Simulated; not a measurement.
**Single-point calculation of Zn**

- system: Zn (8 atoms in the cell)
- method: DFT PBE, scalar-relativistic, plane waves, PAW, no spin polarisation

The structure derives from a Materials Project entry. It belongs to a series of runs on one base structure; here: the host in the larger cell, on the changed cell's mesh.

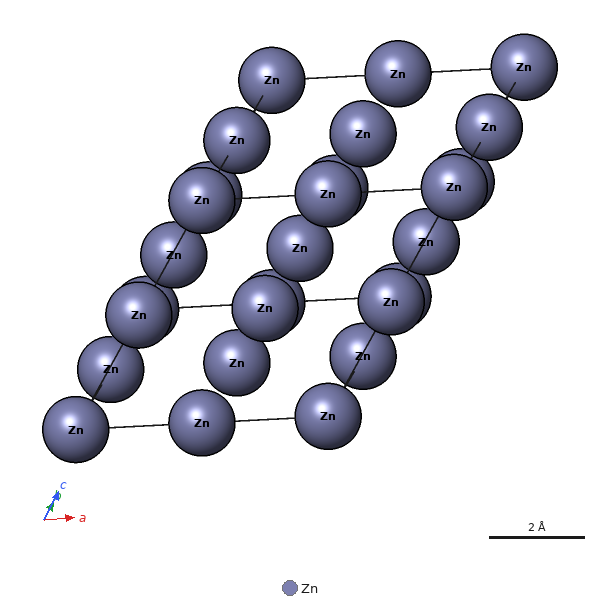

Fig. 1: The structure (spheres-only view of the cell of the calculation, seen at an oblique angle).

Summary

- outcome: converged
- space group (tolerance 0.01 Å): Fm-3m (225)
- electrons treated: 96
- free energy: −26551.9879 eV
- Fermi energy: 11.025 eV
- gap on the k-point mesh: none (metallic)
- pressure: −0.06 GPa
- largest force (length of the vector): under 0.001 eV/Å
- hardware: 2 threads of Arm Neoverse V1, 24 GiB of memory available, shared host
- wall time: 4.2 s (CPU time 8.1 s)
- peak memory: 0.44 GiB

The input
```yaml
crystal:
  lattice:
    - [0.0, 3.92693045, 3.92693045]
    - [3.92693045, 0.0, 3.92693045]
    - [3.92693045, 3.92693045, 0.0]
  atoms:
    - { symbol: Zn, position: [0.0, 0.0, 0.0] }
    - { symbol: Zn, position: [0.0, 0.0, 0.5] }
    - { symbol: Zn, position: [0.0, 0.5, 0.0] }
    - { symbol: Zn, position: [0.0, 0.5, 0.5] }
    - { symbol: Zn, position: [0.5, 0.0, 0.0] }
    - { symbol: Zn, position: [0.5, 0.0, 0.5] }
    - { symbol: Zn, position: [0.5, 0.5, 0.0] }
    - { symbol: Zn, position: [0.5, 0.5, 0.5] }
basis:
  ecutwfc: 420
kpoints:
  mp_grid: { grid: [6, 6, 6] }
hamiltonian:
  xc: pbe
scf:
  occupations: { method: gaussian, width: 0.1 }
output:
  forces: true
  stress: true
  eigenvalues: true
```

Command:
```bash
dft run input.yaml --threads 2 --pin off --max-ram 5120MiB --backend cpu --events-out ev --progress --plain --runs-dir out
```

What the program printed
```
Engine: dft, aarch64-unknown-linux-gnu
Pseudopotentials: kind: paw
Pseudopotential: Zn, paw, valence charge 12, recommended cutoff 420 eV (normal), Zn.paw
Functional definition: PBE
  parameter kappa = 0.804
  parameter beta = 0.06672455060314922
  exchange = pbe_x(kappa = kappa, mu = beta*pi^2/3)
  correlation = pbe_c(beta = beta)
Crystal: 8 atoms, lattice volume = 121.113 Å³
Basis set: ecut = 420 eV, 2421 PW (Γ), exchange–correlation on 80×80×80 points (8 copies of the dense FFT grid, shifted against one another)
Bands: 58, of which v1, the nominal top of the filled ones, is band 48 counted from 1 (47 counted from 0)
Symmetry: 384 space group operations
Space group: Fm-3m (ITA 225), of the structure as read, at distance tolerance 4.9e-5 Å
k-points: 16 of 216
Non-local potential: Zn, projectors of the file, l = 0: 2, l = 1: 2, l = 2: 3, l = 3: 1
PAW form: soft (Blöchl's): semilocal exchange-correlation on the pseudo side does not see the compensation charge
PAW one-centre angular grid: Zn, 590 points (default); XC on 64 Gauss nodes
Initial density: superposition of atomic densities (neutral atoms: chi_scale 0, normalization atom), corrected by the library's trained network
Initial wavefunctions: pseudopotential atomic-orbital guess
Functional: x = pbe(κ = 0.804, μ = 0.2195149727645171), c = pbe(β = 0.06672455060314922)
SCF iter   1: F=—  HF=-26551.986194 eV  |F-HF|=—  |Δ(HF+E_count)|=         —  Δρ=9.16e-4  dr2=6.51e-4  ethr=1.77e-3  ⟨swp⟩=9.6  Hψ=3978  notcnv=0  defer=2
preconditioner: auto → Resta (q_TF=auto, 2.625 Å⁻¹)  ε∞=10.6  [insulator: Δε(μ)=0.142 eV  Ē_g=10.679 eV  σ=0.100 eV  W_gap=0.60  n_scr=26 (ndim 8)  ℏωp=33.1 eV  f_vac=0.000  D(μ)=3.06/eV (n_scr^D=14)  ε∞_Penn≈10.6]
SCF iter   2: F=—  HF=-26551.987736 eV  |F-HF|=—  |Δ(HF+E_count)|=   1.54e-3  Δρ=5.20e-4  dr2=7.78e-5  ethr=6.78e-7  ⟨swp⟩=2.2  Hψ=1849  notcnv=0  defer=3
SCF iter   3: F=—  HF=-26551.987762 eV  |F-HF|=—  |Δ(HF+E_count)|=   2.64e-5  Δρ=2.90e-4  dr2=4.15e-5  ethr=8.10e-8  ⟨swp⟩=2.0  Hψ=1631  notcnv=0  defer=3
SCF iter   4: F=—  HF=-26551.987853 eV  |F-HF|=—  |Δ(HF+E_count)|=   9.10e-5  Δρ=4.93e-5  dr2=1.87e-6  ethr=4.33e-8  ⟨swp⟩=2.0  Hψ=1652  notcnv=0  defer=3
SCF iter   5: F=—  HF=-26551.987855 eV  |F-HF|=—  |Δ(HF+E_count)|=   1.41e-6  Δρ=2.33e-5  dr2=4.04e-7  ethr=1.95e-9  ⟨swp⟩=2.0  Hψ=1652  notcnv=0  defer=3
SCF iter   6: F=-26551.987855 eV  HF=-26551.987855 eV  |F-HF|=5.02e-8  |Δ(HF+E_count)|=   2.22e-7  Δρ=5.18e-6  dr2=2.26e-8  ethr=1.04e-10  ⟨swp⟩=8.1  Hψ=4029  notcnv=0
SCF 1 converged in 6 iterations: F = -26551.987855 eV  dr2 = 2.26e-8
  greatest PAW one-centre occupation: 0.981 electrons in one spin orbital (limit 2), on the Zn atom at site 7 (counted from 0), in its partial waves of l = 2
SCF converged after 6 iterations
Free energy (F): -26551.987855 eV
Harris-Foulkes:  -26551.987855 eV  (|F-HF|=5.02e-8)
Internal energy: -26551.972594 eV  (E = F + TS)
E sigma→0 (E₀):  -26551.980224 eV
Entropy (-TS):   -0.015261 eV (-1.908 meV/atom)
Fermi energy:    11.025009 eV
--- Per-component energies (eV) ---
  E_band       = 400.022527
  E_kinetic    = 1047.643195
  E_local      = -12223.952982  (includes V_loc(G=0)·N_el)
  E_nonlocal   = 4885.459548
  E_hartree    = 5123.345717
  E_xc         = -1101.424769
  E_vxc        = -420.526739  (∫ρ·V_xc dr)
  E_paw        = -14599.206042  (= ΣΔE_a)
  E_vpaw       = -3135.310000  (= ΣTr[D̂ρ^β])
  E_aug_tail   = -0.002973  (compensation charges beyond the density's cutoff)
  E_ewald      = -9683.834288
  E_smearing   = -0.015261  (= −TS)
  E_closure    = -0.000000  (closes the sum)
  Σ components = -26551.987855   (vs F -26551.987855, Δ=0.00e0)
--- Forces (eV/Å), atoms counted from 1 ---
  atom   1  Zn     0.00000000    -0.00000000    -0.00000000
  atom   2  Zn     0.00000000    -0.00000000    -0.00000000
  atom   3  Zn     0.00000000    -0.00000000    -0.00000000
  atom   4  Zn     0.00000000    -0.00000000     0.00000000
  atom   5  Zn     0.00000000     0.00000000     0.00000000
  atom   6  Zn     0.00000000     0.00000000     0.00000000
  atom   7  Zn     0.00000000     0.00000000     0.00000000
  atom   8  Zn     0.00000000     0.00000000    -0.00000000
  max |Σ_I F_I| component: 1.85e-28 eV/Å
--- Stress (GPa, compression-positive) ---
       -0.058806      -0.000000      -0.000000
       -0.000000      -0.058806      -0.000000
       -0.000000      -0.000000      -0.058806
  P = ⅓ Tr σ = -0.0588 GPa (-0.588 kbar)
--- Band table (eV; the first three rows and the last of 16) ---
  k-point 0: bands = ["0.6974", "2.7257", "2.7257", "2.7257", "2.7257", "2.7730", "2.7730", "2.7730", "2.8515", "2.8515", "2.8515", "3.4615", "3.4615", "3.4615", "3.4615", "3.4615", "3.4615", "3.4615", "3.4615", "3.4663", "3.4663", "3.4663", "3.8487", "3.8487", "4.1201", "4.1201", "4.1201", "4.1342", "4.1342", "4.1342", "4.1342", "4.1342", "4.1342", "4.1342", "4.1342", "4.2063", "4.2063", "4.2063", "4.2063", "4.2063", "4.2063", "8.1583", "8.1583", "8.1583", "8.1583", "9.6981", "9.6981", "9.6981", "9.6981", "10.0615", "10.0615", "10.0615", "12.8086", "12.8086", "12.8086", "19.4609", "19.4609", "19.4609"]
  k-point 1: bands = ["0.9066", "2.7317", "2.7907", "2.7907", "2.7907", "2.8200", "2.8200", "2.8200", "2.8925", "2.8925", "2.8925", "3.4358", "3.4358", "3.4358", "3.4497", "3.4762", "3.4762", "3.4896", "3.4896", "3.5038", "3.5038", "3.5038", "3.8424", "3.8424", "4.0152", "4.0152", "4.0152", "4.0853", "4.0853", "4.0853", "4.0988", "4.0988", "4.1238", "4.1238", "4.1238", "4.1367", "4.1367", "4.1367", "4.1873", "4.1873", "4.1873", "6.4645", "8.0652", "8.0652", "8.0652", "9.5179", "9.5179", "9.5179", "10.2410", "10.2410", "10.2410", "11.8063", "13.7820", "13.7820", "13.7820", "17.8957", "17.8957", "17.8957"]
  k-point 2: bands = ["1.5081", "2.6972", "2.9210", "2.9210", "2.9210", "2.9383", "2.9383", "2.9383", "3.0342", "3.0342", "3.0342", "3.3795", "3.3795", "3.3795", "3.4333", "3.5127", "3.5127", "3.5359", "3.5359", "3.6219", "3.6219", "3.6219", "3.7566", "3.7566", "3.7566", "3.8437", "3.8437", "3.9061", "3.9061", "3.9061", "3.9628", "3.9628", "3.9628", "4.0070", "4.0070", "4.1436", "4.1436", "4.1436", "4.1668", "4.1668", "4.1668", "4.6617", "8.0453", "8.0453", "8.0453", "8.7605", "8.7605", "8.7605", "11.5419", "11.5419", "11.5419", "14.8952", "15.3523", "15.3523", "15.3523", "15.9926", "15.9926", "15.9926"]
  k-point 15: bands = ["2.8707", "2.8707", "3.1565", "3.1565", "3.1705", "3.1705", "3.1875", "3.1875", "3.2293", "3.2293", "3.2643", "3.2643", "3.3492", "3.3492", "3.3707", "3.3707", "3.3733", "3.3733", "3.3972", "3.3972", "3.4660", "3.4660", "3.5980", "3.5980", "3.7999", "3.7999", "3.8071", "3.8071", "3.8176", "3.8176", "3.8249", "3.8249", "3.8658", "3.8658", "3.9462", "3.9462", "3.9968", "3.9968", "4.1431", "4.1431", "4.4134", "4.4134", "5.1883", "5.1883", "8.4028", "8.4028", "10.8652", "10.8652", "13.6544", "13.6544", "14.6263", "14.6263", "14.8187", "14.8187", "15.5703", "15.5703", "17.6492", "17.6492"]
```

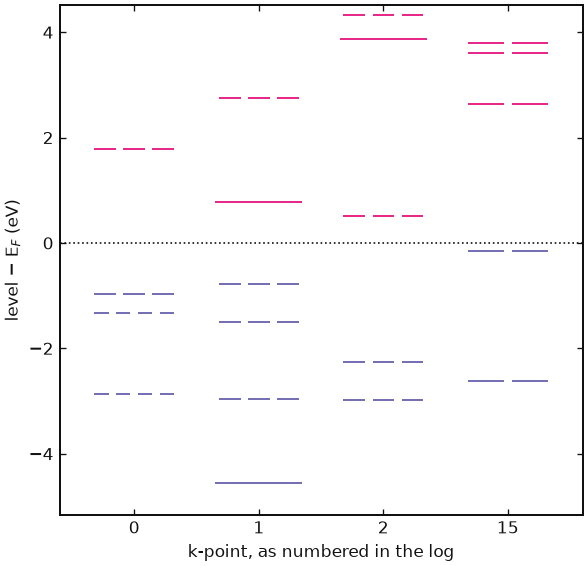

Fig. 2: Kohn–Sham levels near the Fermi level (dotted) at the few k-points that the log prints; levels within 0.02 eV of each other stand side by side. The system is metallic on the full mesh.
